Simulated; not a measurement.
# Reflectivity of SnS

SnS (space group Pnma, No. 62); a = 11.200 Å, b = 3.987 Å and c = 4.334 Å. The program computed the response with LDA, for independent particles, on a mesh of 4 × 6 × 6 k-points, with Gaussian lines of 0.17 eV full width. The curve follows from the dielectric function for the field along the crystal's 11.20 Å period.

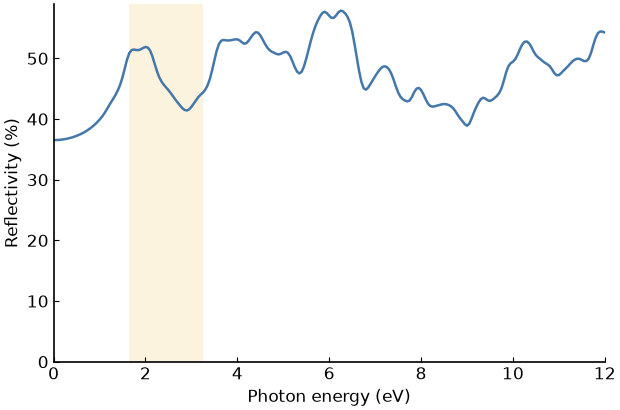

At normal incidence a surface in air reflects 36.5 % of light far below the gap, as long as the ions hold still. Visible light is shaded.

Weak waves in the curves can still stem from the k-mesh. Local fields are left out. Since LDA tends to underestimate gaps, a measured spectrum probably starts at higher energy, and what the run absorbs below the true gap is an error of the functional. Spin–orbit coupling, sizeable for Sn, isn't included.

The run (SCF and optical response, LDA, SnS, 8 atoms, k-mesh 2×6×5, cutoff 420 eV, dense mesh 4×6×6) took 1.9 min on 8 threads of Arm Neoverse V1, shared host.
